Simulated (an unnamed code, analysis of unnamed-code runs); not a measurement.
# BN (P6_3/mmc): V_B, q = −1

One charge state (−1) of a vacancy in BN (P6_3/mmc), run in a cell of 96 host atoms with 1 B taken out.

Main program and level: unnamed code; plane-wave PAW DFT, PBE; relaxation and single points of a defect supercell at fixed charge in a uniform background.

**1. Set-up**

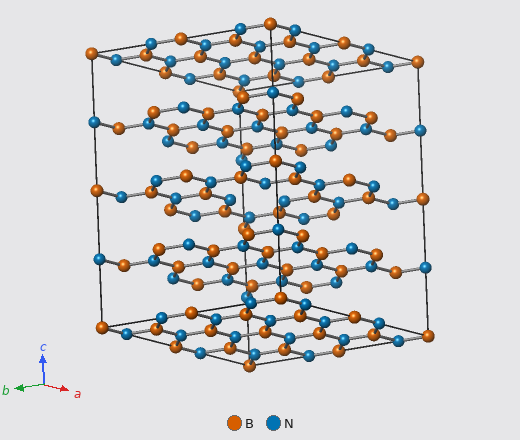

The starting structure, seen from a free direction (boron orange, nitrogen blue). Some periodic images of atoms are drawn too.

The cell holds 95 atoms: 47 B and 48 N. Cell: a = 8.674 Å, b = 8.674 Å, c = 13.322 Å, α = 90.0°, β = 90.0°, γ = 120.0°. It derives from BN (space group P6_3/mmc). Nearest the centre at fractional (0.500, 0.667, 0.375): N82 at 1.45 Å, N81 at 1.45 Å, N36 at 1.45 Å, B76 at 2.50 Å, B30 at 2.50 Å, B6 at 2.50 Å, B29 at 2.50 Å, B77 at 2.50 Å. The cell carries charge −1.

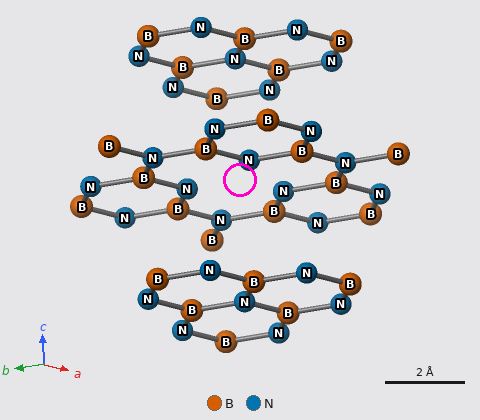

The atoms within 5 Å of the centre. A ring marks the centre wherever it is empty.

The host's dielectric constants go in as inputs: (4.73, 4.73, 2.68) for the electrons alone, (6.51, 6.51, 3.11) with the ions, computed on the host (DFPT, PBE).

The cell's shortest repeat is 8.7 Å.

The total moment is held at 2 μB.

**2. Relaxation, PBE**

Each atom starts 0.05 Å or so off its site in a random direction: a symmetric start keeps its symmetry, and would miss off-centre moves and Jahn–Teller distortions. Forces are taken at the zone centre alone. The cell holds 1 electron more than the neutral one, with a uniform background that keeps it neutral on the whole. The moment is locked at 2 μB to get this spin state; other moments, where tried, are runs of their own.

Input file qm1_M2.relax_smeared/input.yaml:

```yaml
crystal:
  lattice:
    - [3.756, 2.168528, 0.0]
    - [-3.756, 2.168528, 0.0]
    - [0.0, 0.0, 6.661]
  atoms:
    - { symbol: B, position: [0.0, 0.66666667, 0.25] }
    - { symbol: B, position: [0.33333333, 0.33333333, 0.25] }
    - { symbol: B, position: [0.66666667, 0.0, 0.25] }
    - { symbol: B, position: [0.0, 0.33333333, 0.75] }
    - { symbol: B, position: [0.33333333, 0.0, 0.75] }
    - { symbol: B, position: [0.66666667, 0.66666667, 0.75] }
    - { symbol: "N", position: [0.0, 0.33333333, 0.25] }
    - { symbol: "N", position: [0.33333333, 0.0, 0.25] }
    - { symbol: "N", position: [0.66666667, 0.66666667, 0.25] }
    - { symbol: "N", position: [0.0, 0.66666667, 0.75] }
    - { symbol: "N", position: [0.33333333, 0.33333333, 0.75] }
    - { symbol: "N", position: [0.66666667, 0.0, 0.75] }
  supercell: [2, 2, 2]
  defects: [{ vacancy: 75 }]
total_charge: -1
basis:
  ecutwfc: 420
  xc_grid: 2
hamiltonian:
  xc: pbe
kpoints:
  mp_grid: { grid: [1, 1, 1] }
magnetization:
  spin_polarized: true
  initial_magnetization: 2
  spin_locking: { lock_magnetization: hard }
scf:
  occupations: { method: fermi_dirac, width: 0.01 }
  max_iter: 100
output:
  forces: true
  charged_corrections: { epsilon: [4.73, 4.73, 2.68], static_epsilon: [6.51, 6.51, 3.11] }
relax:
  f_tol: 0.01
  max_steps: 80
  random_displacement: { amplitude: 0.05, seed: 7 }
checkpoint:
  write: "../qm1_M2.relax_smeared.run"
  compress: false
  write_wavefunctions: true
  write_every: 100000
```

Run with:

```console
dft run input.yaml --threads 4 --pin off --max-ram 7536MiB --backend cpu --events-out ev --progress --plain --runs-dir out
```

Numbers of over 12 decimals in the logs are rounded to 6 here.

The program printed:

```text
[... repeated set-up lines and file paths are left out, and long positions are rounded to six places ...]
Engine: dft, x86_64-unknown-linux-gnu
Pseudopotentials: kind: paw
Pseudopotential: B, paw, valence charge 3, recommended cutoff 420 eV (normal), B.paw
Pseudopotential: N, paw, valence charge 5, recommended cutoff 420 eV (normal), N.paw
Functional definition: PBE
  parameter kappa = 0.804
  parameter beta = 0.066725
  exchange = pbe_x(kappa = kappa, mu = beta*pi^2/3)
  correlation = pbe_c(beta = beta)
Crystal: 95 atoms, lattice volume = 868.061 Å³
Basis set: ecut = 420 eV, 17007 PW (Γ), exchange–correlation on 120×120×180 points (8 copies of the dense FFT grid, shifted against one another)
Bands: 287, of which v1, the nominal top of the filled ones, is band 191 counted from 1 (190 counted from 0)
Symmetry: 1 space group operations
k-points: 1
Non-local potential: B, projectors of the file, l = 0: 2, l = 1: 2, l = 2: 1
Non-local potential: N, projectors of the file, l = 0: 2, l = 1: 2, l = 2: 1
PAW form: soft (Blöchl's): semilocal exchange-correlation on the pseudo side does not see the compensation charge
PAW one-centre angular grid: B, 110 points (default); XC on 64 Gauss nodes
PAW one-centre angular grid: N, 110 points (default); XC on 64 Gauss nodes
Starting moments: Σ|m| = 2 μB on 95 of 95 sites
Initial wavefunctions: pseudopotential atomic-orbital guess
Functional: x = pbe(κ = 0.804, μ = 0.219515), c = pbe(β = 0.066725)
SCF iter   1: F=—  HF=-25918.162444 eV  |F-HF|=—  |Δ(HF+E_count)|=         —  Δρ=7.33e-2 (↑7.28e-2 ↓7.33e-2)  dr2=1.77e2  dr2_m=1.26e0  M=2.000 μB ∫|m|=2.034 μB  β_m=0.30  ethr=3.10e-3  ⟨swp⟩=6.0  Hψ=2598  notcnv=0  defer=80
preconditioner: auto → Resta (q_TF=auto, 2.379 Å⁻¹)  ε∞=3.2  [insulator: Δε(μ)=0.375 eV  Ē_g=16.638 eV  σ=0.010 eV  W_gap=1.00  n_scr=196 (ndim 8)  ℏωp=24.6 eV  f_vac=0.000  D(μ)=0.00/eV (n_scr^D=0)  ε∞_Penn≈3.2]
spin=Collinear: Resta preconditioning applied to the charge; magnetization (m = ρ↑ − ρ↓) channel mixes plain (no charge-response kernel on spin).
SCF iter   2: F=—  HF=-25877.093344 eV  |F-HF|=—  |Δ(HF+E_count)|=    4.11e1  Δρ=4.27e-2 (↑4.23e-2 ↓4.27e-2)  dr2=5.93e1  dr2_m=6.23e-1  M=2.000 μB ∫|m|=2.035 μB  β_m=0.48  ethr=3.10e-3  ⟨swp⟩=2.0  Hψ=1054  notcnv=0  defer=180
SCF iter   3: F=—  HF=-25857.552295 eV  |F-HF|=—  |Δ(HF+E_count)|=    1.95e1  Δρ=1.34e-2 (↑1.32e-2 ↓1.34e-2)  dr2=4.96e0  dr2_m=6.73e-2  M=2.000 μB ∫|m|=2.095 μB  β_m=0.64  ethr=3.10e-3  ⟨swp⟩=2.0  Hψ=788  notcnv=0  defer=180
SCF iter   4: F=—  HF=-25856.251631 eV  |F-HF|=—  |Δ(HF+E_count)|=    1.30e0  Δρ=2.30e-3 (↑2.14e-3 ↓2.30e-3)  dr2=1.59e-1  dr2_m=1.54e-3  M=2.000 μB ∫|m|=2.159 μB  β_m=0.79  ethr=1.30e-3  ⟨swp⟩=3.0  Hψ=1056  notcnv=0  defer=180
SCF iter   5: F=—  HF=-25856.354059 eV  |F-HF|=—  |Δ(HF+E_count)|=   1.02e-1  Δρ=1.98e-3 (↑1.31e-3 ↓1.98e-3)  dr2=1.02e-1  dr2_m=2.00e-3  M=2.000 μB ∫|m|=2.175 μB  β_m=0.69  ethr=4.17e-5  ⟨swp⟩=3.0  Hψ=738  notcnv=0  defer=180
SCF iter   6: F=—  HF=-25856.353863 eV  |F-HF|=—  |Δ(HF+E_count)|=   1.96e-4  Δρ=4.43e-4 (↑3.83e-4 ↓4.43e-4)  dr2=4.23e-3  dr2_m=7.07e-5  M=2.000 μB ∫|m|=2.179 μB  β_m=0.71  ethr=2.68e-5  ⟨swp⟩=2.5  Hψ=708  notcnv=0  defer=180
SCF iter   7: F=—  HF=-25856.356769 eV  |F-HF|=—  |Δ(HF+E_count)|=   2.91e-3  Δρ=1.35e-4 (↑1.30e-4 ↓1.35e-4)  dr2=4.65e-4  dr2_m=3.67e-6  M=2.000 μB ∫|m|=2.180 μB  β_m=0.74  ethr=1.11e-6  ⟨swp⟩=2.0  Hψ=736  notcnv=0  defer=180
SCF iter   8: F=—  HF=-25856.358311 eV  |F-HF|=—  |Δ(HF+E_count)|=   1.54e-3  Δρ=5.50e-5 (↑5.12e-5 ↓5.50e-5)  dr2=8.74e-5  dr2_m=5.87e-7  M=2.000 μB ∫|m|=2.181 μB  β_m=0.73  ethr=1.22e-7  ⟨swp⟩=2.0  Hψ=944  notcnv=0  defer=180
SCF iter   9: F=—  HF=-25856.358399 eV  |F-HF|=—  |Δ(HF+E_count)|=   8.87e-5  Δρ=1.72e-5 (↑1.44e-5 ↓1.72e-5)  dr2=7.85e-6  dr2_m=8.98e-8  M=2.000 μB ∫|m|=2.181 μB  β_m=0.67  ethr=2.29e-8  ⟨swp⟩=2.0  Hψ=724  notcnv=0  defer=180
SCF iter  10: F=-25856.358406 eV  HF=-25856.358405 eV  |F-HF|=5.74e-7  |Δ(HF+E_count)|=   5.60e-6  Δρ=5.92e-6 (↑4.97e-6 ↓5.92e-6)  dr2=7.64e-7  dr2_m=1.35e-8  M=2.000 μB ∫|m|=2.181 μB  ethr=6.54e-10  ⟨swp⟩=4.0  Hψ=1491  notcnv=0
SCF 1 converged in 10 iterations: F = -25856.358406 eV  dr2 = 7.64e-7
  greatest PAW one-centre occupation: 0.827 electrons in one spin orbital (limit 2), on the N atom at site 81 (counted from 0), in its partial waves of l = 0
relax step   1: F+E_penalty+E_count = -25856.35840565 eV  Δ(F+E_penalty+E_count) = +0.000e0 eV  max|allowed force component| = 4.750e0 eV/Å  Δτ_max = 0.0000 Å  (10 SCF iters, dr2 threshold 2.50e-6 eV, accepted)
[... the SCF cycles and remarks between the steps are left out from here to the last step ...]
relax step   2: F+E_penalty+E_count = -25860.14501441 eV  Δ(F+E_penalty+E_count) = -3.787e0 eV  max|allowed force component| = 2.387e0 eV/Å  Δτ_max = 0.1676 Å  (7 SCF iters, dr2 threshold 1.00e-4 eV, accepted)
relax step   3: F+E_penalty+E_count = -25861.41755509 eV  Δ(F+E_penalty+E_count) = -1.273e0 eV  max|allowed force component| = 1.393e-1 eV/Å  Δτ_max = 0.0743 Å  (6 SCF iters, dr2 threshold 1.00e-4 eV, accepted)
relax step   4: F+E_penalty+E_count = -25861.42324614 eV  Δ(F+E_penalty+E_count) = -5.691e-3 eV  max|allowed force component| = 2.555e-2 eV/Å  Δτ_max = 0.0398 Å  (7 SCF iters, dr2 threshold 1.21e-6 eV, accepted)
SCF iter   1: F=—  HF=-25861.423388 eV  |F-HF|=—  |Δ(HF+E_count)|=         —  Δρ=4.60e-4 (↑4.60e-4 ↓4.48e-4)  dr2=4.95e-3  dr2_m=3.43e-4  M=2.000 μB ∫|m|=2.198 μB  β_m=0.30  ethr=1.18e-5  ⟨swp⟩=5.5  Hψ=1466  notcnv=0  defer=180
SCF iter   2: F=—  HF=-25861.422762 eV  |F-HF|=—  |Δ(HF+E_count)|=   6.26e-4  Δρ=3.21e-4 (↑3.21e-4 ↓3.15e-4)  dr2=2.06e-3  dr2_m=1.89e-4  M=2.000 μB ∫|m|=2.198 μB  β_m=0.60  ethr=1.30e-6  ⟨swp⟩=1.5  Hψ=664  notcnv=0  defer=180
SCF iter   3: F=—  HF=-25861.422534 eV  |F-HF|=—  |Δ(HF+E_count)|=   2.28e-4  Δρ=6.18e-5 (↑4.25e-5 ↓6.18e-5)  dr2=6.94e-5  dr2_m=8.90e-6  M=2.000 μB ∫|m|=2.198 μB  β_m=0.71  ethr=5.38e-7  ⟨swp⟩=2.0  Hψ=705  notcnv=0  defer=180
SCF iter   4: F=—  HF=-25861.423522 eV  |F-HF|=—  |Δ(HF+E_count)|=   9.88e-4  Δρ=3.83e-5 (↑2.28e-5 ↓3.83e-5)  dr2=3.11e-5  dr2_m=2.30e-6  M=2.000 μB ∫|m|=2.198 μB  β_m=0.68  ethr=1.82e-8  ⟨swp⟩=2.5  Hψ=729  notcnv=0  defer=180
SCF iter   5: F=—  HF=-25861.423519 eV  |F-HF|=—  |Δ(HF+E_count)|=   3.01e-6  Δρ=7.63e-6 (↑5.75e-6 ↓7.63e-6)  dr2=1.37e-6  dr2_m=1.16e-7  M=2.000 μB ∫|m|=2.198 μB  β_m=0.78  ethr=8.14e-9  ⟨swp⟩=2.5  Hψ=725  notcnv=0  defer=180
SCF iter   6: F=—  HF=-25861.423519 eV  |F-HF|=—  |Δ(HF+E_count)|=   1.72e-7  Δρ=3.65e-6 (↑3.12e-6 ↓3.65e-6)  dr2=3.98e-7  dr2_m=1.44e-8  M=2.000 μB ∫|m|=2.198 μB  β_m=0.77  ethr=3.59e-10  ⟨swp⟩=2.0  Hψ=747  notcnv=0  defer=180
SCF iter   7: F=-25861.423519 eV  HF=-25861.423519 eV  |F-HF|=1.17e-8  |Δ(HF+E_count)|=   4.29e-9  Δρ=1.22e-6 (↑1.13e-6 ↓1.22e-6)  dr2=4.40e-8  dr2_m=1.14e-9  M=2.000 μB ∫|m|=2.198 μB  ethr=2.62e-11  ⟨swp⟩=2.0  Hψ=1713  notcnv=0
SCF 5 converged in 7 iterations: F = -25861.423519 eV  dr2 = 4.40e-8
relax step   5: F+E_penalty+E_count = -25861.42351947 eV  Δ(F+E_penalty+E_count) = -2.733e-4 eV  max|allowed force component| = 2.245e-3 eV/Å  Δτ_max = 0.0100 Å  (7 SCF iters, accepted)
NSCF: frozen V_eff on 1 k-points
the band table was solved once a step of the walk had ended and its energy, with any forces and stress, was formed, with the checks that follow a solve (2835 applications of the Hamiltonian). They found nothing against the state; [...]
SCF converged after 7 iterations
Stability checked in part: among states of this total moment the steps that led to this state did not find it unstable. No probe was made; neither looks for a lower state of another moment (fixed_total_moment; see scf.lower_state_search)
Magnetization: 2.0000 μB (192.0000 up, 190.0000 down)
Absolute magnetization: 2.2008 μB (∫|ρ↑−ρ↓|, with the PAW one-centre terms)
Spin contamination: 0.0080 ħ² per cell (⟨S²⟩ above its minimum at these occupations)
Per-site moments (μB) at R_I (Å): [(-3.914377221434516e-5, 0.595831), (-3.9179762978930726e-5, 0.595830), (-3.931579508367859e-5, 0.595828), [... 92 left out ...]
Free energy (F): -25861.423519 eV
Harris-Foulkes:  -25861.423519 eV  (|F-HF|=1.17e-8)
Internal energy: -25861.423519 eV  (E = F + TS)
E sigma→0 (E₀):  -25861.423519 eV
Fermi energy:    6.336961 (↑ 7.115728, ↓ 6.336525) eV
--- Per-component energies (eV) ---
  E_band       = -935.789346
  E_kinetic    = 8770.590656
  E_local      = -16731.739677  (includes V_loc(G=0)·N_el)
  E_nonlocal   = 2770.243306
  E_hartree    = 5406.962397
  E_xc         = -4402.174644
  E_vxc        = -5463.593628  (∫ρ·V_xc dr)
  E_paw        = -9849.907151  (= ΣΔE_a)
  E_vpaw       = -1095.219723  (= ΣTr[D̂ρ^β])
  E_aug_tail   = 0.004912  (compensation charges beyond the density's cutoff)
  E_ewald      = -11825.403318
  E_smearing   = -0.000000  (= −TS)
  E_closure    = 0.000000  (closes the sum)
  E_deformation_potential = -13.415567  (in the stress; not in F)
  Σ components = -25861.423519   (vs F -25861.423519, Δ=0.00e0)
--- Forces (eV/Å), atoms counted from 1 ---
  atom   1  B      0.00000797    -0.00005985    -0.00017235
  atom   2  B      0.00023540    -0.00016992    -0.00009125
  [... 3 atoms left out ...]
  atom   6  B     -0.00018117     0.00020941     0.00023292
  [... 22 atoms left out ...]
  atom  29  B     -0.00057904     0.00034079    -0.00002488
  atom  30  B     -0.00024718    -0.00195391     0.00002446
  [... 5 atoms left out ...]
  atom  36  N      0.00007396     0.00075878     0.00010012
  [... 16 atoms left out ...]
  atom  53  B      0.00170859     0.00080871     0.00001360
  [... 4 atoms left out ...]
  atom  58  N     -0.00143155     0.00107032     0.00048066
  [... 17 atoms left out ...]
  atom  76  B     -0.00058538    -0.00081340     0.00025872
  atom  77  B     -0.00113433     0.00019325    -0.00065998
  [... 3 atoms left out ...]
  atom  81  N     -0.00119947     0.00099906     0.00157255
  atom  82  N      0.00064877    -0.00011560     0.00133975
  [... 13 atoms left out ...]
  max |Σ_I F_I| component: 3.73e-5 eV/Å
--- Charged-cell corrections in eV (Makov–Payne, q = -1.000 e, ε = [6.510, 6.510, 3.110]) ---
  F (periodic)     = -25861.423519  (uncorrected; the corrections below are reported, never added to it)
  E_corr1          = +0.281596  (monopole, q²α_M/2ε̄L, of the cell on which ε is isotropic)
  F Makov-Payne    = -25861.141923  (F + E_corr1; no measured alignment; for a localised charge, not one spread in a band: unchecked)
  no potential alignment in this run, which stands beside a crystal: run the host's input off dft write-host-input, and read the two finished runs by dft place-levels (neither reads a slab, a wire or a sheet, whose cell leaves a vacuum)
--- Band table (eV) ---
  k-point 0 ↑: bands = ["-13.5512", "-13.1700", "-13.1547", "-12.2832", [... 279 left out ...] "16.5414", "16.5414", "16.7069", "16.8017"]
  k-point 0 ↓: bands = ["-13.5512", "-13.1703", "-13.1539", "-12.2061", [... 279 left out ...] "16.5452", "16.5453", "16.7132", "16.8132"]
--- Relaxed structure (5 steps of the walk, 5 accepted, 0 SCFs on fresh bases) ---
  F+E_penalty+E_count = -25861.42351947 eV   max|allowed force component| = 2.245e-3 eV/Å
  atoms:
    - { symbol: B, position: [8.231142205752939e-5, 0.333209, 0.127862] }
    - { symbol: B, position: [0.166735, 0.166556, 0.127858] }
    [... 3 atoms left out ...]
    - { symbol: B, position: [0.335313, 0.335674, 0.374968] }
    [... 22 atoms left out ...]
    - { symbol: B, position: [0.169666, 0.501317, 0.374960] }
    - { symbol: B, position: [0.334439, 0.830842, 0.374778] }
    [... 5 atoms left out ...]
    - { symbol: N, position: [0.326313, 0.492321, 0.375041] }
    [... 16 atoms left out ...]
    - { symbol: B, position: [0.665708, -0.003524, 0.374786] }
    [... 4 atoms left out ...]
    - { symbol: N, position: [0.500074, 0.331460, 0.374902] }
    [... 17 atoms left out ...]
    - { symbol: B, position: [0.664836, 0.500440, 0.374845] }
    - { symbol: B, position: [0.830478, 0.831722, 0.374855] }
    [... 3 atoms left out ...]
    - { symbol: N, position: [0.500072, 0.839813, 0.374511] }
    - { symbol: N, position: [0.673823, 0.666082, 0.374694] }
    [... 13 atoms left out ...]
```

The job ended after 38 s (4 threads of Intel Xeon Platinum 8488C (Sapphire Rapids), shared host; peak memory 1.8 GiB; 2.3 min of CPU time).

Step by step:

```csv
step,energy less that of the first step (eV),largest force component (eV/Å)
1,0.0000,4.7499
2,-3.7866,2.3866
3,-5.0591,0.1393
4,-5.0648,0.0255
5,-5.0651,0.0022
```

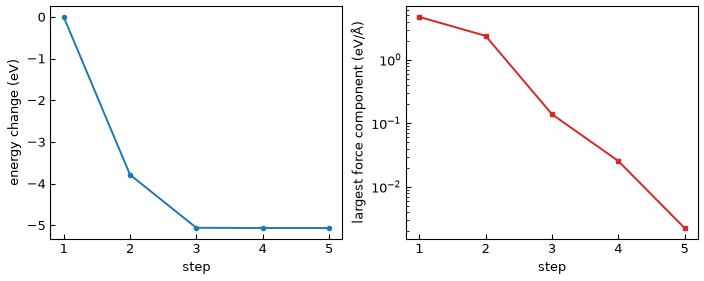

Energy and largest force along the relaxation.

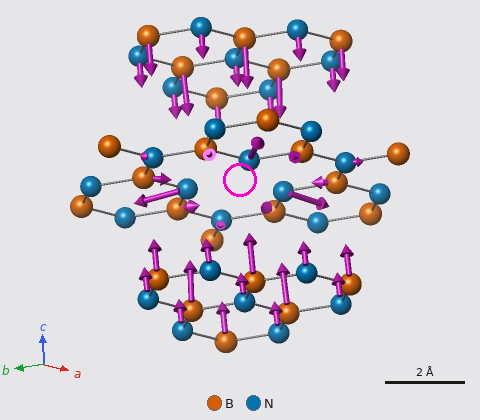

Displacements in the relaxation from the typed sites near the centre, exaggerated, the mean shift taken out; the longest in the cell stands for 0.06 Å. A ring marks the centre wherever it is empty.

The atoms that moved most (Å, from the sites as typed, ahead of the random displacement, the mean shift of all atoms taken out):

```
atom      dx      dy      dz  length
 N82   0.054   0.031  -0.004   0.063
 N36   0.001  -0.061   0.001   0.061
 N81  -0.052   0.031  -0.006   0.061
 B74  -0.005   0.000   0.055   0.055
 B73   0.000   0.000   0.055   0.055
 B27  -0.002   0.004   0.055   0.055
 B39   0.001   0.002  -0.054   0.055
 B84   0.004  -0.002  -0.054   0.055
```

The largest force component ends at 0.0022 eV/Å, within the tolerance of 0.01 eV/Å. The energy fell by 5.07 eV, counted from the randomly displaced start.

Neighbours of the ideal centre at the end:

```
atom  distance (Å)
 N81         1.502
 N36         1.509
 N82         1.510
 B30         2.477
 B53         2.478
 B29         2.481
 B77         2.483
  B6         2.486
 B76         2.487
```

[end of part 1 of 2]

[Logs are printed without paths, hosts, clocks, repeated set-up lines and the standing remarks that a program may print on its own settings, such as how far it seeks lower states.]

[Hosts, paths, dates, database ids (printed as entryN), source tags and the programs' standing remarks are cut or masked in the printed files.]

[A defect's name tells the site on which it was built; relaxed atoms can leave that site.]

[For some hosts the program warned that the k-mesh of the response run may be too coarse for force constants and the static dielectric constant; such warnings are not shown here.]
